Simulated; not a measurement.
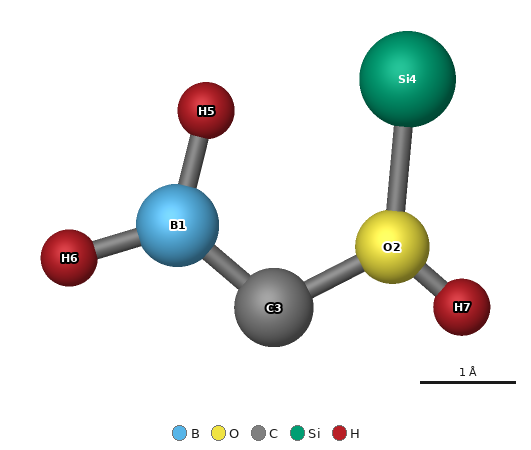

Figure 1. The input geometry (ball-and-stick view, seen on its broad side; atoms are numbered from 1 in the order of the input). Bond lengths as drawn: B–C 1.33 Å, B–H 1.19 to 1.25 Å, C–O 1.40 Å, H–O 0.97 Å and O–Si 1.77 Å.

# Run report: CH3BOSi, geometry relaxation

System: CH3BOSi.
Method: RKS PBE-D4/def2-SVP.

Figures and captions count atoms from 1; the log counts them from 0 in places.

Log
```
Functional definition: PBE
  name "PBE"
  cite "Perdew, Burke & Ernzerhof, Phys. Rev. Lett. 77, 3865 (1996) doi:10.1103/PhysRevLett.77.3865"
  parent pbe
  parameter kappa = 0.804
  parameter beta = 0.06672455060314922
  exchange = pbe_x(kappa = kappa, mu = beta*pi^2/3)
  correlation = pbe_c(beta = beta)
825 factors; their error is unknown
mean field evaluation 1: about -11645.5401 eV, gradient 7.2e1 eV
mean field evaluation 2: about -11419.2880 eV, gradient 2.1e2 eV
mean field evaluation 4: about -11657.3858 eV, gradient 4.0e1 eV
mean field evaluation 8: about -11655.3056 eV, gradient 4.0e1 eV
mean field evaluation 16: about -11664.6542 eV, gradient 1.0e-1 eV
mean field evaluation 32: about -11664.6547 eV, gradient 2.4e-5 eV
mean field evaluation 64: about -11663.4490 eV, gradient 8.6e0 eV
mean field evaluation 96: about -11664.3141 eV, gradient 8.0e0 eV
mean field -11664.65469887 eV, -428.6681535964 hartree, gradient 7.8e-6 eV, S^2 0.000000; 6 other end points of the search recorded, 0 dependent functions left out
the calculation of the forces begins
reference -11664.65473044 eV, -428.6681547569 hartree; 18, 18 occupied and 57, 57 virtual orbitals, 825 factors
relax step   1: F+E_penalty+E_count = -11664.80889089 eV  Δ(F+E_penalty+E_count) = +0.000e0 eV  max|allowed force component| = 4.004e0 eV/Å  Δτ_max = 0.0000 Å  (399 SCF iters, accepted)
these checks for a lower state are left out or cut short: starts, cluster_reference, orbital_swaps, neighbouring_geometries, increment
825 factors; their error is unknown
mean field -11665.45849575 eV, -428.6976925870 hartree, gradient 1.2e-5 eV, S^2 0.000000; 1 other end points of the search recorded, 0 dependent functions left out
[... from here on the field's lines of each further geometry are left out, up to the last ...]
relax step   2: F+E_penalty+E_count = -11665.61116164 eV  Δ(F+E_penalty+E_count) = -8.023e-1 eV  max|allowed force component| = 1.903e0 eV/Å  Δτ_max = 0.1676 Å  (64 SCF iters, accepted)
relax step   3: F+E_penalty+E_count = -11665.88665763 eV  Δ(F+E_penalty+E_count) = -2.755e-1 eV  max|allowed force component| = 1.001e0 eV/Å  Δτ_max = 0.1927 Å  (41 SCF iters, accepted)
relax step   4: F+E_penalty+E_count = -11665.95712976 eV  Δ(F+E_penalty+E_count) = -7.047e-2 eV  max|allowed force component| = 9.868e-1 eV/Å  Δτ_max = 0.1077 Å  (40 SCF iters, accepted)
relax step   5: F+E_penalty+E_count = -11666.02121287 eV  Δ(F+E_penalty+E_count) = -6.408e-2 eV  max|allowed force component| = 9.569e-1 eV/Å  Δτ_max = 0.0725 Å  (40 SCF iters, accepted)
relax step   6: F+E_penalty+E_count = -11666.17006780 eV  Δ(F+E_penalty+E_count) = -1.489e-1 eV  max|allowed force component| = 1.300e0 eV/Å  Δτ_max = 0.1932 Å  (40 SCF iters, accepted)
relax step   7: F+E_penalty+E_count = -11666.37660454 eV  Δ(F+E_penalty+E_count) = -2.065e-1 eV  max|allowed force component| = 1.100e0 eV/Å  Δτ_max = 0.1992 Å  (40 SCF iters, accepted)
relax step   8: F+E_penalty+E_count = -11666.55929249 eV  Δ(F+E_penalty+E_count) = -1.827e-1 eV  max|allowed force component| = 1.744e0 eV/Å  Δτ_max = 0.1967 Å  (40 SCF iters, accepted)
relax step   9: F+E_penalty+E_count = -11666.76409682 eV  Δ(F+E_penalty+E_count) = -2.048e-1 eV  max|allowed force component| = 8.938e-1 eV/Å  Δτ_max = 0.2000 Å  (33 SCF iters, accepted)
relax step  10: F+E_penalty+E_count = -11666.86400372 eV  Δ(F+E_penalty+E_count) = -9.991e-2 eV  max|allowed force component| = 4.067e-1 eV/Å  Δτ_max = 0.1916 Å  (33 SCF iters, accepted)
relax step  11: F+E_penalty+E_count = -11666.93033337 eV  Δ(F+E_penalty+E_count) = -6.633e-2 eV  max|allowed force component| = 5.089e-1 eV/Å  Δτ_max = 0.2000 Å  (34 SCF iters, accepted)
relax step  12: F+E_penalty+E_count = -11666.88864827 eV  Δ(F+E_penalty+E_count) = +4.169e-2 eV  max|allowed force component| = 2.441e0 eV/Å  Δτ_max = 0.1948 Å  (33 SCF iters, rejected (line search))
relax step  13: F+E_penalty+E_count = -11666.96013260 eV  Δ(F+E_penalty+E_count) = -2.980e-2 eV  max|allowed force component| = 2.424e-1 eV/Å  Δτ_max = 0.0953 Å  (32 SCF iters, accepted)
relax step  14: F+E_penalty+E_count = -11666.97403276 eV  Δ(F+E_penalty+E_count) = -1.390e-2 eV  max|allowed force component| = 2.050e-1 eV/Å  Δτ_max = 0.0995 Å  (32 SCF iters, accepted)
relax step  15: F+E_penalty+E_count = -11666.98400514 eV  Δ(F+E_penalty+E_count) = -9.972e-3 eV  max|allowed force component| = 2.039e-1 eV/Å  Δτ_max = 0.1346 Å  (33 SCF iters, accepted)
relax step  16: F+E_penalty+E_count = -11666.98907514 eV  Δ(F+E_penalty+E_count) = -5.070e-3 eV  max|allowed force component| = 1.694e-1 eV/Å  Δτ_max = 0.0576 Å  (33 SCF iters, accepted)
the calculation of the forces begins
reference -11666.85507798 eV, -428.7490160375 hartree; 18, 18 occupied and 57, 57 virtual orbitals, 825 factors
relax step  17: F+E_penalty+E_count = -11666.99113024 eV  Δ(F+E_penalty+E_count) = -2.055e-3 eV  max|allowed force component| = 2.669e-2 eV/Å  Δτ_max = 0.0471 Å  (33 SCF iters, accepted)
825 factors; their error is unknown
mean field evaluation 256: about -11660.5891 eV, gradient 1.0e1 eV
```

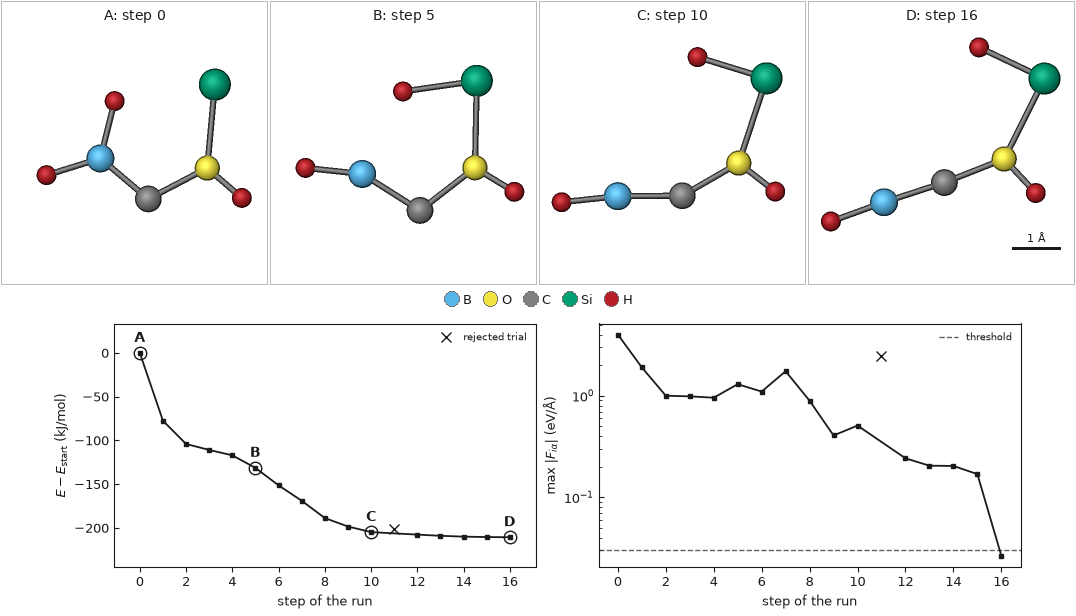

Figure 2. Frames of the relaxation (ball-and-stick view, seen on its broad side) above the curves, on which the letters mark them (the first geometry is step 0 here and step 1 in the log).

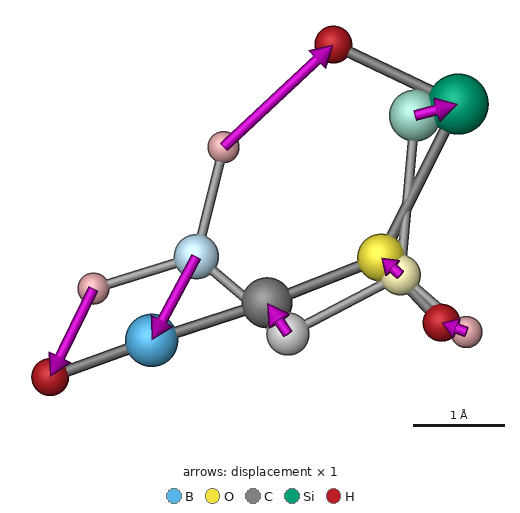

Figure 3. Start (faint) and end (solid) with the displacements as pink arrows, at true length (ball-and-stick view, seen on its broad side). The two geometries are laid on each other by the best rigid fit. After 16 geometry steps the energy has fallen by 210.6 kJ/mol. Largest force component: 4 eV/Å at the start, 0.027 eV/Å at the end. The line search rejected the trial step at point 11 (counted from 0) and went back. The atom that moves furthest after the best rigid fit is H5 (1.66 Å). Largest moves by element: H 1.66 Å, B 1.05 Å, Si 0.49 Å, C 0.42 Å, O 0.29 Å. Distances before and after: B1–H5 1.246 → 3.826 Å, Si4–H5 2.147 → 1.538 Å, O2–Si4 1.770 → 1.894 Å, O2–C3 1.402 → 1.356 Å. New bonds form: Si4–H5 (2.15 → 1.54 Å). Bonds break: B1–H5 (1.25 → 3.83 Å). Among the angles that change: B1–C3–O2 112.4° → 176.5°, C3–B1–H6 122.9° → 178.1°, C3–O2–Si4 122.3° → 137.8°. (Atoms are counted from 1 in the order of the input.)

```
mean field -11666.85504281 eV, -428.7490147449 hartree, gradient 1.3e-5 eV, S^2 0.000000; 3 other end points of the search recorded, 0 dependent functions left out
the calculation of the forces begins
reference -11666.85507798 eV, -428.7490160375 hartree; 18, 18 occupied and 57, 57 virtual orbitals, 825 factors
Total energy: -11666.99116541 eV, -428.7540171581 hartree
Atom 0 at    -0.541227     1.200481     1.366189 Å, force     0.009269    -0.014895    -0.006053 eV/Å
Atom 1 at     0.533967    -0.722680    -0.187020 Å, force    -0.014385     0.019101     0.005885 eV/Å
Atom 2 at     0.014963     0.230283     0.626505 Å, force     0.003245    -0.011313    -0.021851 eV/Å
Atom 3 at     0.381127    -1.257082    -1.997335 Å, force    -0.002112     0.013062     0.026686 eV/Å
Atom 4 at    -0.630133    -0.120424    -2.223083 Å, force     0.008695    -0.010931    -0.001341 eV/Å
Atom 5 at    -1.015838     2.050279     2.054549 Å, force    -0.007748     0.014519     0.011870 eV/Å
Atom 6 at     1.171138    -1.304456     0.294199 Å, force     0.003037    -0.009543    -0.015197 eV/Å
Dipole moment:     0.359430    -0.553739    -0.295865 e Å
```

Trajectory as extended XYZ (Å, eV, eV/Å), 17 frames, from step=1 to step=17
```
7
Properties=species:S:1:pos:R:3:forces:R:3 step=1 energy=-11664.80889
B    -0.5983    0.8847    0.3863   -3.0649   4.0036   0.6804
O     0.7205   -0.9068   -0.0854   -0.5755   0.4972  -0.4053
C     0.2887    0.0174    0.8765    3.8270  -3.0965   3.2619
Si    0.1265   -0.8855   -1.7526   -0.2016  -0.3407  -1.7443
H    -0.9018    0.7495   -0.8142    0.0961  -0.9730  -1.6545
H    -1.0866    1.7498    1.0427   -0.6461   0.6727  -0.2669
H     1.3649   -1.5327    0.2807    0.5650  -0.7632   0.1286
7
Properties=species:S:1:pos:R:3:forces:R:3 step=2 energy=-11665.61116
B    -0.5996    0.9252    0.4621   -1.1336   1.9032   1.0193
O     0.6977   -0.8970   -0.1018   -0.0334   0.3216   0.0383
C     0.3658    0.0242    0.9454    1.3105  -1.3419   1.0827
Si    0.1590   -0.8396   -1.8236   -0.2632  -0.0602  -0.6182
H    -0.8738    0.5869   -0.7850    0.1940  -0.7004  -0.9457
H    -1.1586    1.8595    1.0050   -0.1299   0.0060  -0.4640
H     1.3234   -1.5828    0.2318    0.0556  -0.1282  -0.1123
7
Properties=species:S:1:pos:R:3:forces:R:3 step=3 energy=-11665.88666
B    -0.5891    0.9590    0.5499    0.0972   0.1799   1.0014
O     0.7290   -0.8239   -0.1263    0.2514  -0.8474   0.6063
C     0.3614   -0.0332    1.0499   -0.0206   0.1219  -0.5913
Si    0.0864   -0.8010   -1.8474   -0.0408   0.2186   0.1999
H    -0.7553    0.4349   -0.7829   -0.1727   0.0188  -0.6857
H    -1.2141    1.9327    0.9232    0.0057  -0.1284  -0.2828
H     1.2958   -1.5921    0.1676   -0.1202   0.4366  -0.2478
7
Properties=species:S:1:pos:R:3:forces:R:3 step=4 energy=-11665.95713
B    -0.6165    0.9324    0.6176    0.9272  -0.1908   0.7022
O     0.6583   -0.8963   -0.0892    0.9868  -0.4873   0.4187
C     0.4207   -0.0172    1.0724   -0.9562   0.2090  -0.8198
Si    0.0527   -0.7747   -1.8292   -0.1031   0.0886   0.3943
H    -0.7260    0.4776   -0.8729   -0.0807  -0.0940  -0.3371
H    -1.2315    1.9386    0.8857   -0.0960  -0.1253  -0.0983
H     1.3564   -1.5840    0.1497   -0.6779   0.5998  -0.2601
7
Properties=species:S:1:pos:R:3:forces:R:3 step=5 energy=-11666.02121
B    -0.5857    0.9495    0.6274    0.6648  -0.4149   0.9569
O     0.6805   -0.8925   -0.0821    0.5713  -0.3846   0.3495
C     0.3714   -0.0644    1.0970   -0.6677   0.5084  -0.9336
Si    0.0200   -0.7733   -1.8006    0.0632   0.0036   0.2042
H    -0.7374    0.4824   -0.9406    0.0238  -0.1218  -0.2163
H    -1.2246    1.9396    0.8886   -0.0543  -0.0510  -0.1429
H     1.3899   -1.5650    0.1443   -0.6012   0.4604  -0.2177
7
Properties=species:S:1:pos:R:3:forces:R:3 step=6 energy=-11666.17007
B    -0.5523    0.9835    0.7236    0.4403  -0.3449   1.2998
O     0.7069   -0.8830   -0.0774   -0.1393   0.0819   0.3129
C     0.3501   -0.0782    1.1001   -0.4876   0.6168  -1.1013
Si   -0.0093   -0.7893   -1.7700    0.3677  -0.4449  -0.1716
H    -0.7272    0.4554   -1.1317   -0.0736   0.1007  -0.0913
H    -1.2453    1.9475    0.9448    0.0540  -0.0932  -0.1566
H     1.3910   -1.5594    0.1447   -0.1616   0.0836  -0.0919
7
Properties=species:S:1:pos:R:3:forces:R:3 step=7 energy=-11666.37660
B    -0.5296    1.0289    0.8582    0.4287  -0.5417   0.8450
O     0.7342   -0.8635   -0.0831   -1.1000   1.0163   0.3128
C     0.3352   -0.0592    1.0623   -0.0734   0.2909  -0.8785
Si    0.0033   -0.8360   -1.7595    0.4989  -0.8019  -0.5618
H    -0.7288    0.4209   -1.3279   -0.1643   0.3206   0.0148
H    -1.2578    1.9466    1.0309   -0.1695   0.3188   0.0775
H     1.3575   -1.5612    0.1532    0.5795  -0.6030   0.1902
7
Properties=species:S:1:pos:R:3:forces:R:3 step=8 energy=-11666.55929
B    -0.5160    1.0635    0.9984   -0.2050   0.1004   0.2818
O     0.7367   -0.8601   -0.0942   -1.5941   1.7437   0.3300
C     0.3322   -0.0273    1.0000    0.1034   0.0701  -0.5227
Si    0.0572   -0.9332   -1.7812   -0.0769   0.0124  -0.6092
H    -0.7387    0.4011   -1.5233    0.3056  -0.4724  -0.0870
H    -1.2858    1.9914    1.1683    0.4272  -0.3443   0.1408
H     1.3284   -1.5590    0.1660    1.0398  -1.1099   0.4664
7
Properties=species:S:1:pos:R:3:forces:R:3 step=9 energy=-11666.76410
B    -0.5349    1.1027    1.1001    0.0151  -0.1220  -0.0445
O     0.6656   -0.8263   -0.1183   -0.8039   0.8938   0.3517
C     0.2922    0.0198    0.9369   -0.0822   0.1507  -0.3750
Si    0.1368   -1.0291   -1.8587   -0.1804   0.2741  -0.3408
H    -0.6896    0.2768   -1.6423    0.0858  -0.3291  -0.2578
H    -1.2482    2.0335    1.3602    0.1936  -0.1086   0.2076
H     1.2921   -1.5010    0.1562    0.7719  -0.7588   0.4587
7
Properties=species:S:1:pos:R:3:forces:R:3 step=10 energy=-11666.86400
B    -0.5343    1.1149    1.1617   -0.3103   0.4067   0.0883
O     0.6187   -0.8149   -0.1075   -0.1309   0.2636   0.0907
C     0.2747    0.0525    0.9099   -0.0897  -0.0040  -0.2174
Si    0.1936   -1.0503   -1.8943    0.0178  -0.0990  -0.2463
H    -0.7062    0.1906   -1.8126   -0.0369  -0.0068  -0.0401
H    -1.2109    2.0549    1.4947    0.2338  -0.2135   0.1337
H     1.2784   -1.4712    0.1821    0.3163  -0.3469   0.1911
7
Properties=species:S:1:pos:R:3:forces:R:3 step=11 energy=-11666.93033
B    -0.5484    1.1629    1.2345    0.3249  -0.4550  -0.3082
O     0.5981   -0.7958   -0.1283   -0.0044   0.2153   0.0608
C     0.2264    0.1086    0.8374   -0.5089   0.4193   0.0701
Si    0.2959   -1.0869   -1.9590   -0.0907  -0.0258  -0.0285
H    -0.7271    0.0662   -1.9538    0.0733  -0.0314  -0.0256
H    -1.1642    2.0831    1.6871    0.1030  -0.0652   0.1296
H     1.2332   -1.4616    0.2162    0.1029  -0.0572   0.1018
7
Properties=species:S:1:pos:R:3:forces:R:3 step=12 energy=-11666.88865 accepted=F
B    -0.5572    1.1703    1.2511   -1.5313   2.4410   1.4350
O     0.5681   -0.7590   -0.1509    0.4382  -0.1977   0.3000
C     0.1490    0.1848    0.7558    1.2773  -2.3676  -1.5200
Si    0.3711   -1.1475   -2.0161   -0.3660   0.3587   0.4195
H    -0.7183   -0.0287   -2.0384    0.2642  -0.2183  -0.1499
H    -1.0912    2.0748    1.8676    0.2291  -0.4361  -0.3058
H     1.1924   -1.4183    0.2650   -0.3116   0.4200  -0.1788
7
Properties=species:S:1:pos:R:3:forces:R:3 step=13 energy=-11666.96013
B    -0.5601    1.1661    1.2401    0.0143   0.0872   0.0342
O     0.5975   -0.7763   -0.1370    0.1184  -0.1585  -0.1277
C     0.1850    0.1326    0.7854   -0.2424   0.2004   0.1177
Si    0.3031   -1.1273   -1.9693   -0.0696   0.0246   0.0073
H    -0.7087    0.0404   -2.0066    0.1021  -0.0837  -0.0100
H    -1.1296    2.0759    1.7756    0.0911  -0.1316   0.0032
H     1.2267   -1.4349    0.2458   -0.0140   0.0615  -0.0247
7
Properties=species:S:1:pos:R:3:forces:R:3 step=14 energy=-11666.97403
B    -0.5577    1.1812    1.2819    0.0162   0.0437   0.0003
O     0.5780   -0.7578   -0.1499    0.1085  -0.1263  -0.0447
C     0.1483    0.1557    0.7593   -0.2050   0.1754   0.0606
Si    0.3257   -1.1687   -1.9766   -0.0780   0.0475  -0.0183
H    -0.6885   -0.0093   -2.0903    0.0860  -0.0678   0.0176
H    -1.1038    2.0774    1.8613    0.0806  -0.1173  -0.0108
H     1.2119   -1.4021    0.2484   -0.0084   0.0448  -0.0046
7
Properties=species:S:1:pos:R:3:forces:R:3 step=15 energy=-11666.98401
B    -0.5616    1.2050    1.3156    0.0950  -0.1127   0.0097
O     0.5473   -0.7462   -0.1691    0.1409  -0.0611   0.0428
C     0.0806    0.1929    0.6950   -0.1818   0.2039   0.0789
Si    0.3465   -1.2324   -1.9908   -0.0637   0.0902   0.0398
H    -0.6449   -0.0636   -2.1687    0.0451  -0.0697  -0.0021
H    -1.0591    2.0678    1.9879    0.0801  -0.1369  -0.1312
H     1.2051   -1.3471    0.2640   -0.1156   0.0862  -0.0380
7
Properties=species:S:1:pos:R:3:forces:R:3 step=16 energy=-11666.98907
B    -0.5502    1.2000    1.3377    0.0061   0.0087   0.0395
O     0.5454   -0.7360   -0.1846   -0.0243   0.0994   0.1694
C     0.0436    0.2093    0.6540   -0.0190   0.0029  -0.0441
Si    0.3654   -1.2381   -1.9889   -0.0059  -0.0257  -0.0864
H    -0.6402   -0.0913   -2.1875    0.0118  -0.0147   0.0026
H    -1.0340    2.0563    2.0172    0.0190  -0.0380  -0.0399
H     1.1840   -1.3237    0.2860    0.0123  -0.0326  -0.0411
7
Properties=species:S:1:pos:R:3:forces:R:3 step=17 energy=-11666.99113
B    -0.5412    1.2005    1.3662    0.0093  -0.0149  -0.0061
O     0.5340   -0.7227   -0.1870   -0.0144   0.0191   0.0059
C     0.0150    0.2303    0.6265    0.0032  -0.0113  -0.0219
Si    0.3811   -1.2571   -1.9973   -0.0021   0.0131   0.0267
H    -0.6301   -0.1204   -2.2231    0.0087  -0.0109  -0.0013
H    -1.0158    2.0503    2.0545   -0.0077   0.0145   0.0119
H     1.1711   -1.3045    0.2942    0.0030  -0.0095  -0.0152
```

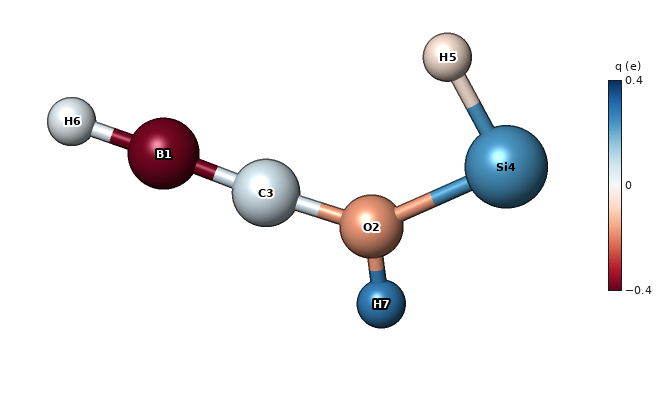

Figure 4. Mulliken charges, as the colour of each atom (ball-and-stick view, seen at a tilt; atoms are numbered from 1 in the order of the input). By element: B −0.38, O −0.17, C +0.07, Si +0.23 and H −0.06 to +0.27 e.

The run was set up as follows.

Input
```yaml
crystal:
  periodic: [false, false, false]
  atoms:
    - {symbol: B, position_ang: [-0.598256, 0.884701, 0.386275]}
    - {symbol: O, position_ang: [0.720547, -0.906834, -0.085386]}
    - {symbol: C, position_ang: [0.288696, 0.017417, 0.876460]}
    - {symbol: Si, position_ang: [0.126532, -0.885520, -1.752597]}
    - {symbol: H, position_ang: [-0.901787, 0.749540, -0.814189]}
    - {symbol: H, position_ang: [-1.086592, 1.749817, 1.042726]}
    - {symbol: H, position_ang: [1.364858, -1.532720, 0.280716]}
basis:
  gaussian: {orbitals: def2-SVP}
hamiltonian: {xc: pbe, dispersion: d4}
relax: {f_tol: 0.03, max_steps: 250}
```

Command:
```bash
dft run in.yaml --threads 2 --pin off --events-out ev --progress --plain --max-ram 4352MiB
```

Key numbers

- outcome: converged
- total energy: −11666.9912 eV
- mean-field energy: −11666.8551 eV
- dispersion energy: −0.1361 eV
- SCF solution under orbital rotations: stable
- largest force (length of the vector) at the end: 0.030 eV/Å
- dipole moment: 3.47 D
- hardware: 2 threads of Arm Neoverse V1, 23 GiB of memory available, shared host
- wall time: 28 s (CPU time 53 s)
- peak memory: 0.15 GiB
